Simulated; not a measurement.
# V_Mg (−2) in a 60-atom cell of Li6MgBr8 (Fm-3m)

One charge state (−2) of a vacancy in Li6MgBr8 (Fm-3m), run in a cell of 60 host atoms with 1 Mg taken out.

Program: an electronic-structure code. Level of theory: plane-wave PAW DFT, PBEsol; relaxation and single points of a defect supercell at fixed charge in a uniform background. Results are calculated unless marked as measured.

## 1. Set-up

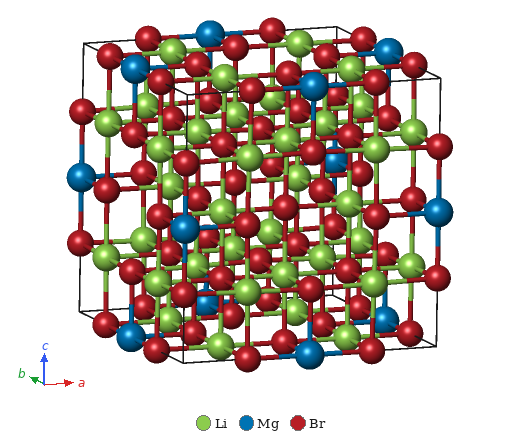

Start, viewed slightly off an axis; lithium green, magnesium blue, bromine red. Some periodic images of atoms are drawn too.

The cell holds 59 atoms: 24 Li, 3 Mg and 32 Br. Cell: a = 10.847 Å, b = 10.847 Å, c = 10.847 Å, α = 90.0°, β = 90.0°, γ = 90.0°. It derives from Li6MgBr8 (space group Fm-3m). Nearest the centre at fractional (0.500, 0.000, 0.500): Br54 at 2.66 Å, Br46 at 2.66 Å, Br40 at 2.66 Å, Br38 at 2.66 Å, Br50 at 2.66 Å, Br59 at 2.66 Å, Li3 at 3.84 Å, Li7 at 3.84 Å. The cell carries charge −2.

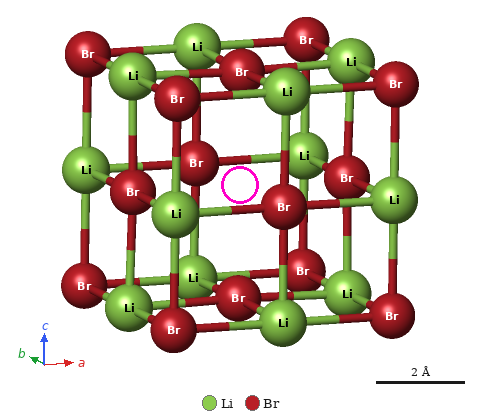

The atoms within 5 Å of the centre. A ring marks the centre wherever it is empty.

Screening for the image-charge correction: ε∞ = 3.52, ε0 = 11.03, from a response run on this crystal (DFPT, PBEsol) at that run's own cell.

The cell's shortest repeat is 10.8 Å.

## 2. Relaxing the atoms, PBEsol

Each atom starts 0.05 Å or so off its site in a random direction: a symmetric start keeps its symmetry, and would miss off-centre moves and Jahn–Teller distortions. Forces are taken at one point at (¼, ¼, ¼). The cell holds 2 electrons more than the neutral one, with a uniform background that keeps it neutral on the whole.

Input file qm2.relax/input.yaml:

```yaml
crystal:
  lattice:
    - [10.84714592, 0.0, 0.0]
    - [0.0, 10.84714592, 0.0]
    - [0.0, 0.0, 10.84714592]
  atoms:
    - { symbol: Li, position: [0.25, 0.0, 0.25] }
    - { symbol: Li, position: [0.25, 0.5, 0.75] }
    - { symbol: Li, position: [0.75, 0.0, 0.75] }
    - { symbol: Li, position: [0.75, 0.5, 0.25] }
    - { symbol: Li, position: [0.0, 0.25, 0.25] }
    - { symbol: Li, position: [0.0, 0.75, 0.75] }
    - { symbol: Li, position: [0.5, 0.25, 0.75] }
    - { symbol: Li, position: [0.5, 0.75, 0.25] }
    - { symbol: Li, position: [0.0, 0.25, 0.75] }
    - { symbol: Li, position: [0.0, 0.75, 0.25] }
    - { symbol: Li, position: [0.5, 0.25, 0.25] }
    - { symbol: Li, position: [0.5, 0.75, 0.75] }
    - { symbol: Li, position: [0.25, 0.0, 0.75] }
    - { symbol: Li, position: [0.25, 0.5, 0.25] }
    - { symbol: Li, position: [0.75, 0.0, 0.25] }
    - { symbol: Li, position: [0.75, 0.5, 0.75] }
    - { symbol: Li, position: [0.25, 0.25, 0.0] }
    - { symbol: Li, position: [0.25, 0.75, 0.5] }
    - { symbol: Li, position: [0.75, 0.25, 0.5] }
    - { symbol: Li, position: [0.75, 0.75, 0.0] }
    - { symbol: Li, position: [0.25, 0.25, 0.5] }
    - { symbol: Li, position: [0.25, 0.75, 0.0] }
    - { symbol: Li, position: [0.75, 0.25, 0.0] }
    - { symbol: Li, position: [0.75, 0.75, 0.5] }
    - { symbol: Mg, position: [0.0, 0.0, 0.0] }
    - { symbol: Mg, position: [0.0, 0.5, 0.5] }
    - { symbol: Mg, position: [0.5, 0.0, 0.5] }
    - { symbol: Mg, position: [0.5, 0.5, 0.0] }
    - { symbol: Br, position: [0.25, 0.25, 0.25] }
    - { symbol: Br, position: [0.25, 0.75, 0.75] }
    - { symbol: Br, position: [0.75, 0.25, 0.75] }
    - { symbol: Br, position: [0.75, 0.75, 0.25] }
    - { symbol: Br, position: [0.25, 0.25, 0.75] }
    - { symbol: Br, position: [0.25, 0.75, 0.25] }
    - { symbol: Br, position: [0.75, 0.25, 0.25] }
    - { symbol: Br, position: [0.75, 0.75, 0.75] }
    - { symbol: Br, position: [0.0, 0.24494824, 0.0] }
    - { symbol: Br, position: [0.0, 0.74494824, 0.5] }
    - { symbol: Br, position: [0.5, 0.24494824, 0.5] }
    - { symbol: Br, position: [0.5, 0.74494824, 0.0] }
    - { symbol: Br, position: [0.25505176, 0.0, 0.5] }
    - { symbol: Br, position: [0.25505176, 0.5, 0.0] }
    - { symbol: Br, position: [0.75505176, 0.0, 0.0] }
    - { symbol: Br, position: [0.75505176, 0.5, 0.5] }
    - { symbol: Br, position: [0.24494824, 0.0, 0.0] }
    - { symbol: Br, position: [0.24494824, 0.5, 0.5] }
    - { symbol: Br, position: [0.74494824, 0.0, 0.5] }
    - { symbol: Br, position: [0.74494824, 0.5, 0.0] }
    - { symbol: Br, position: [0.0, 0.0, 0.75505176] }
    - { symbol: Br, position: [0.0, 0.5, 0.25505176] }
    - { symbol: Br, position: [0.5, 0.0, 0.25505176] }
    - { symbol: Br, position: [0.5, 0.5, 0.75505176] }
    - { symbol: Br, position: [0.0, 0.0, 0.24494824] }
    - { symbol: Br, position: [0.0, 0.5, 0.74494824] }
    - { symbol: Br, position: [0.5, 0.0, 0.74494824] }
    - { symbol: Br, position: [0.5, 0.5, 0.24494824] }
    - { symbol: Br, position: [0.0, 0.25505176, 0.5] }
    - { symbol: Br, position: [0.0, 0.75505176, 0.0] }
    - { symbol: Br, position: [0.5, 0.25505176, 0.0] }
    - { symbol: Br, position: [0.5, 0.75505176, 0.5] }
  supercell: [1, 1, 1]
  defects: [{ vacancy: 26 }]
total_charge: -2
basis:
  ecutwfc: 420
  xc_grid: 2
hamiltonian:
  xc: pbesol
kpoints:
  mp_grid: { grid: [1, 1, 1], shift: [0.25, 0.25, 0.25] }
scf:
  occupations: { method: fixed }
  max_iter: 60
output:
  forces: true
  charged_corrections: { epsilon: 3.52, static_epsilon: 11.03 }
relax:
  f_tol: 0.02
  max_steps: 80
  random_displacement: { amplitude: 0.05, seed: 5201 }
checkpoint:
  write: "../qm2.relax.run"
  compress: false
  write_wavefunctions: true
  write_every: 100000
```

Started as:

```console
> dft run input.yaml --threads 4 --pin off --max-ram 7536MiB --backend cpu --events-out ev --progress --plain --runs-dir out
```

Numbers of over 12 decimals in the logs are rounded to 6 here.

The program printed:

```text
[... repeated set-up lines and file paths are left out, and long positions are rounded to six places ...]
Engine: dft, x86_64-unknown-linux-gnu
Pseudopotentials: kind: paw
Pseudopotential: Li, paw, valence charge 3, recommended cutoff 420 eV (normal), Li.paw
Pseudopotential: Mg, paw, valence charge 10, recommended cutoff 420 eV (normal), Mg.paw
Pseudopotential: Br, paw, valence charge 7, recommended cutoff 420 eV (normal), Br.paw
Functional definition: PBEsol
  exchange = pbesol_x
  correlation = pbesol_c
Crystal: 59 atoms, lattice volume = 1276.281 Å³
Basis set: ecut = 420 eV, 24885 PW (Γ), exchange–correlation on 150×150×150 points (8 copies of the dense FFT grid, shifted against one another)
Bands: 223, of which v1, the nominal top of the filled ones, is band 164 counted from 1 (163 counted from 0)
Symmetry: 1 space group operations
k-points: 1
Non-local potential: Li, projectors of the file, l = 0: 3, l = 1: 2, l = 2: 1
Non-local potential: Mg, projectors of the file, l = 0: 3, l = 1: 2, l = 2: 1
Non-local potential: Br, projectors of the file, l = 0: 2, l = 1: 2, l = 2: 2
PAW form: soft (Blöchl's): semilocal exchange-correlation on the pseudo side does not see the compensation charge
PAW frozen core: Mg, regenerated for the run's functional, and the local potential with it (the file was generated under x = pbe(κ = 0.804, μ = 0.219515), c = pbe(β = 0.066725))
PAW frozen core: Br, regenerated for the run's functional, and the local potential with it (the file was generated under x = pbe(κ = 0.804, μ = 0.219515), c = pbe(β = 0.066725))
PAW one-centre angular grid: Li, 110 points (default); XC on 64 Gauss nodes
PAW one-centre angular grid: Mg, 110 points (default); XC on 64 Gauss nodes
PAW one-centre angular grid: Br, 110 points (default); XC on 64 Gauss nodes
Initial density: superposition of atomic densities (neutral atoms scaled as one to the charged cell's electrons: chi_scale 0, normalization atom), corrected by the library's trained network
Initial wavefunctions: pseudopotential atomic-orbital guess
Functional: x = pbesol(κ = 0.804, μ = 0.123457), c = pbesol(β = 0.046)
SCF iter   1: F=—  HF=-98255.963625 eV  |F-HF|=—  |Δ(HF+E_count)|=         —  Δρ=6.49e-3  dr2=9.57e-1  ethr=1.77e-3  ⟨swp⟩=7.0  Hψ=807  notcnv=0  defer=56
preconditioner: auto → Resta (q_TF=auto, 2.175 Å⁻¹)  ε∞=2.9  [insulator: Δε(μ)=4.651 eV  Ē_g=12.024 eV  n_scr=250 (ndim 8)  ℏωp=16.6 eV  f_vac=0.009  ε∞_Penn≈2.9]
SCF iter   2: F=—  HF=-98255.663750 eV  |F-HF|=—  |Δ(HF+E_count)|=   3.00e-1  Δρ=2.94e-3  dr2=1.77e-1  ethr=2.92e-4  ⟨swp⟩=3.0  Hψ=374  notcnv=0  defer=57
SCF iter   3: F=—  HF=-98255.603180 eV  |F-HF|=—  |Δ(HF+E_count)|=   6.06e-2  Δρ=6.78e-4  dr2=9.44e-3  ethr=5.39e-5  ⟨swp⟩=4.0  Hψ=314  notcnv=0  defer=57
SCF iter   4: F=—  HF=-98255.601228 eV  |F-HF|=—  |Δ(HF+E_count)|=   1.95e-3  Δρ=1.53e-4  dr2=4.68e-4  ethr=2.88e-6  ⟨swp⟩=2.0  Hψ=397  notcnv=0  defer=57
SCF iter   5: F=—  HF=-98255.601447 eV  |F-HF|=—  |Δ(HF+E_count)|=   2.19e-4  Δρ=4.08e-5  dr2=3.05e-5  ethr=1.43e-7  ⟨swp⟩=2.0  Hψ=274  notcnv=0  defer=57
SCF iter   6: F=-98255.601478 eV  HF=-98255.601476 eV  |F-HF|=2.18e-6  |Δ(HF+E_count)|=   2.89e-5  Δρ=8.99e-6  dr2=1.73e-6  ethr=3.05e-9  ⟨swp⟩=5.0  Hψ=773  notcnv=0
SCF 1 converged in 6 iterations: F = -98255.601478 eV  dr2 = 1.73e-6
  greatest PAW one-centre occupation: 1.000 electrons in one spin orbital (limit 2), on the Mg atom at site 24 (counted from 0), in its partial waves of l = 0
relax step   1: F+E_penalty+E_count = -98255.60147804 eV  Δ(F+E_penalty+E_count) = +0.000e0 eV  max|allowed force component| = 4.333e-1 eV/Å  Δτ_max = 0.0000 Å  (6 SCF iters, dr2 threshold 1.00e-5 eV, accepted)
[... the SCF cycles and remarks between the steps are left out from here to the last step ...]
relax step   2: F+E_penalty+E_count = -98256.39622545 eV  Δ(F+E_penalty+E_count) = -7.947e-1 eV  max|allowed force component| = 1.431e-1 eV/Å  Δτ_max = 0.1950 Å  (5 SCF iters, dr2 threshold 1.17e-5 eV, accepted)
relax step   3: F+E_penalty+E_count = -98256.51776025 eV  Δ(F+E_penalty+E_count) = -1.215e-1 eV  max|allowed force component| = 2.078e-2 eV/Å  Δτ_max = 0.1214 Å  (6 SCF iters, dr2 threshold 1.28e-6 eV, accepted)
SCF iter   1: F=—  HF=-98256.520454 eV  |F-HF|=—  |Δ(HF+E_count)|=         —  Δρ=3.08e-4  dr2=1.13e-3  ethr=4.59e-6  ⟨swp⟩=6.0  Hψ=421  notcnv=0  defer=57
SCF iter   2: F=—  HF=-98256.520349 eV  |F-HF|=—  |Δ(HF+E_count)|=   1.05e-4  Δρ=1.59e-4  dr2=2.58e-4  ethr=3.43e-7  ⟨swp⟩=2.0  Hψ=298  notcnv=0  defer=57
SCF iter   3: F=—  HF=-98256.520346 eV  |F-HF|=—  |Δ(HF+E_count)|=   2.91e-6  Δρ=1.99e-5  dr2=5.94e-6  ethr=7.88e-8  ⟨swp⟩=2.0  Hψ=294  notcnv=0  defer=57
SCF iter   4: F=—  HF=-98256.519110 eV  |F-HF|=—  |Δ(HF+E_count)|=   1.24e-3  Δρ=6.75e-6  dr2=4.76e-7  ethr=1.81e-9  ⟨swp⟩=2.0  Hψ=334  notcnv=0  defer=53
SCF iter   5: F=-98256.519111 eV  HF=-98256.519111 eV  |F-HF|=2.01e-8  |Δ(HF+E_count)|=   5.56e-7  Δρ=1.61e-6  dr2=3.55e-8  ethr=3.05e-11  ⟨swp⟩=5.0  Hψ=740  notcnv=0
SCF 4 converged in 5 iterations: F = -98256.519111 eV  dr2 = 3.55e-8
relax step   4: F+E_penalty+E_count = -98256.51911069 eV  Δ(F+E_penalty+E_count) = -1.350e-3 eV  max|allowed force component| = 3.760e-3 eV/Å  Δτ_max = 0.0107 Å  (5 SCF iters, accepted)
NSCF: frozen V_eff on 1 k-points
the band table was solved once a step of the walk had ended and its energy, with any forces and stress, was formed, with the checks that follow a solve (1229 applications of the Hamiltonian). They found nothing against the state; [...]
SCF converged after 5 iterations
Free energy (F): -98256.519111 eV
Harris-Foulkes:  -98256.519111 eV  (|F-HF|=2.01e-8)
Internal energy: -98256.519111 eV  (E = F + TS)
E sigma→0 (E₀):  -98256.519111 eV
Fermi energy:    2.592789 eV
--- Per-component energies (eV) ---
  E_band       = -3656.425572
  E_kinetic    = 5063.930218
  E_local      = -15392.034819  (includes V_loc(G=0)·N_el)
  E_nonlocal   = 1758.575331
  E_hartree    = 4733.716818
  E_xc         = -8751.105988
  E_vxc        = -3817.994521  (∫ρ·V_xc dr)
  E_paw        = -71805.661108  (= ΣΔE_a)
  E_vpaw       = -736.334179  (= ΣTr[D̂ρ^β])
  E_aug_tail   = 0.000232  (compensation charges beyond the density's cutoff)
  E_ewald      = -13867.069032
  E_core_change = 3.129237  (= ΣΔE_core)
  E_smearing   = -0.000000  (= −TS)
  E_closure    = 0.000000  (closes the sum)
  E_deformation_potential = -21.143579  (in the stress; not in F)
  Σ components = -98256.519111   (vs F -98256.519111, Δ=0.00e0)
--- Forces (eV/Å), atoms counted from 1 ---
  atom   1  Li    -0.00008985     0.00011115    -0.00018310
  atom   2  Li     0.00135307     0.00013070    -0.00014367
  atom   3  Li    -0.00041939     0.00014935     0.00020991
  [... 17 atoms left out ...]
  atom  21  Li     0.00001227     0.00003587     0.00014277
  [... 2 atoms left out ...]
  atom  24  Li     0.00034773     0.00046325     0.00059695
  [... 13 atoms left out ...]
  atom  38  Br     0.00029432     0.00216647     0.00097560
  [... 1 atom left out ...]
  atom  40  Br    -0.00287852     0.00038155     0.00092166
  [... 5 atoms left out ...]
  atom  46  Br     0.00334311    -0.00134755    -0.00005447
  [... 3 atoms left out ...]
  atom  50  Br    -0.00099149    -0.00143928    -0.00226285
  [... 3 atoms left out ...]
  atom  54  Br    -0.00035396    -0.00019751     0.00225160
  [... 4 atoms left out ...]
  atom  59  Br     0.00024026    -0.00315718     0.00041797
  max |Σ_I F_I| component: 8.22e-5 eV/Å
--- Charged-cell corrections in eV (Makov–Payne, q = -2.000 e, ε = 11.030) ---
  F (periodic)     = -98256.519111  (uncorrected; the corrections below are reported, never added to it)
  E_corr1          = +0.682961  (monopole, q²α_M/2εL)
  F Makov-Payne    = -98255.836150  (F + E_corr1; no measured alignment; for a localised charge, not one spread in a band: unchecked)
  no potential alignment in this run, which stands beside a crystal: run the host's input off dft write-host-input, and read the two finished runs by dft place-levels (neither reads a slab, a wire or a sheet, whose cell leaves a vacuum)
--- Band table (eV) ---
  k-point 0: bands = ["-71.6188", "-71.6179", "-71.6177", "-41.6488", [... 215 left out ...] "10.8340", "10.8372", "10.8732", "10.9682"]
--- Relaxed structure (4 steps of the walk, 4 accepted, 0 SCFs on fresh bases) ---
  F+E_penalty+E_count = -98256.51911069 eV   max|allowed force component| = 3.760e-3 eV/Å
  atoms:
    - { symbol: Li, position: [0.263932, -0.000340, 0.264037] }
    - { symbol: Li, position: [0.253398, 0.499563, 0.747348] }
    - { symbol: Li, position: [0.736880, -0.000632, 0.736938] }
    [... 17 atoms left out ...]
    - { symbol: Li, position: [0.263451, 0.236248, 0.500551] }
    [... 2 atoms left out ...]
    - { symbol: Li, position: [0.737018, 0.762700, 0.500346] }
    [... 13 atoms left out ...]
    - { symbol: Br, position: [0.500223, 0.257917, 0.500601] }
    [... 1 atom left out ...]
    - { symbol: Br, position: [0.242019, -0.000518, 0.500492] }
    [... 5 atoms left out ...]
    - { symbol: Br, position: [0.758519, -0.000463, 0.500458] }
    [... 3 atoms left out ...]
    - { symbol: Br, position: [0.500412, -0.000416, 0.242122] }
    [... 3 atoms left out ...]
    - { symbol: Br, position: [0.500341, -0.000369, 0.758924] }
    [... 4 atoms left out ...]
    - { symbol: Br, position: [0.500266, 0.741261, 0.500368] }
```

Elapsed: 25 s, on 4 threads of Intel Xeon 6975P-C (Granite Rapids), shared host; peak memory 1.8 GiB.

Step by step:

| step | energy less that of the first step (eV) | largest force component (eV/Å) |
| --- | --- | --- |
| 1 | 0.0000 | 0.4333 |
| 2 | -0.7947 | 0.1431 |
| 3 | -0.9163 | 0.0208 |
| 4 | -0.9176 | 0.0038 |

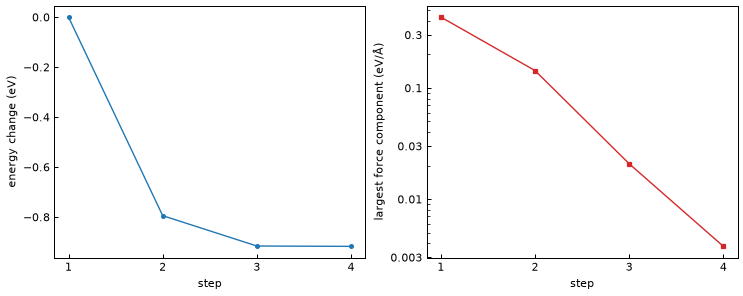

Energy and largest force along the relaxation.

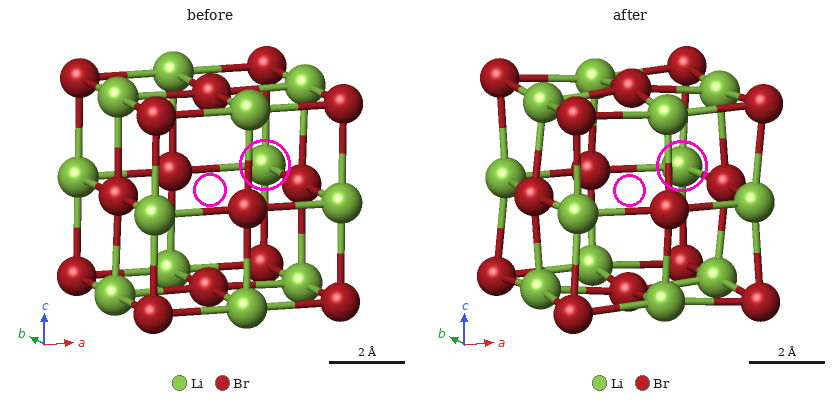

Before and after: the atoms that start within 5 Å of the centre. Li19, which moves most, is ringed if it is among them. A ring with no atom in it marks the empty centre.

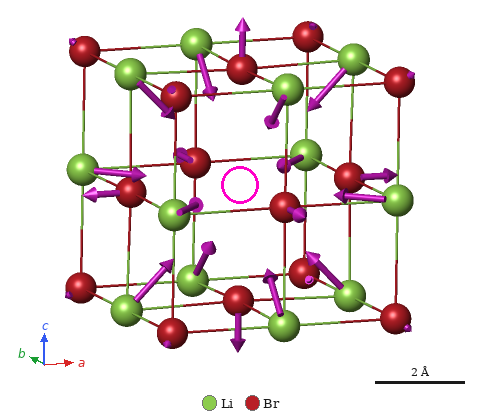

Displacements in the relaxation from the typed sites near the centre, exaggerated, the mean shift taken out; the longest in the cell stands for 0.21 Å. A ring marks the centre wherever it is empty.

The atoms that moved most (Å, from the sites as typed, ahead of the random displacement, the mean shift of all atoms taken out):

```
atom      dx      dy      dz  length
Li19  -0.147  -0.147  -0.002   0.208
 Li1   0.148   0.001   0.147   0.208
Li12   0.000   0.147  -0.147   0.208
 Li3  -0.146  -0.002  -0.147   0.207
Li11   0.001  -0.145   0.146   0.206
 Li8   0.004   0.146   0.144   0.205
Li13   0.145   0.001  -0.145   0.205
Li18   0.144   0.144   0.001   0.204
```

The largest force component ends at 0.0038 eV/Å, within the tolerance of 0.02 eV/Å. The energy fell by 0.92 eV, counted from the randomly displaced start.

Neighbours of the ideal centre at the end:

| atom | distance (Å) |
| --- | --- |
| Br50 | 2.797 |
| Br38 | 2.798 |
| Br40 | 2.798 |
| Br46 | 2.804 |
| Br59 | 2.807 |
| Br54 | 2.809 |
| Li1 | 3.621 |
| Li11 | 3.622 |
| Li19 | 3.625 |
| Li21 | 3.626 |
| Li8 | 3.630 |
| Li15 | 3.632 |
| Li7 | 3.632 |
| Li13 | 3.632 |
| Li18 | 3.632 |
| Li3 | 3.634 |

[end of part 1 of 2]

[Logs are printed without paths, hosts, clocks, repeated set-up lines and the standing remarks that a program may print on its own settings, such as how far it seeks lower states.]

[Hosts, paths, dates, database ids (printed as entryN), source tags and the programs' standing remarks are cut or masked in the printed files.]

[A defect's name tells the site on which it was built; relaxed atoms can leave that site.]

[For some hosts the program warned that the k-mesh of the response run may be too coarse for force constants and the static dielectric constant; such warnings are not shown here.]
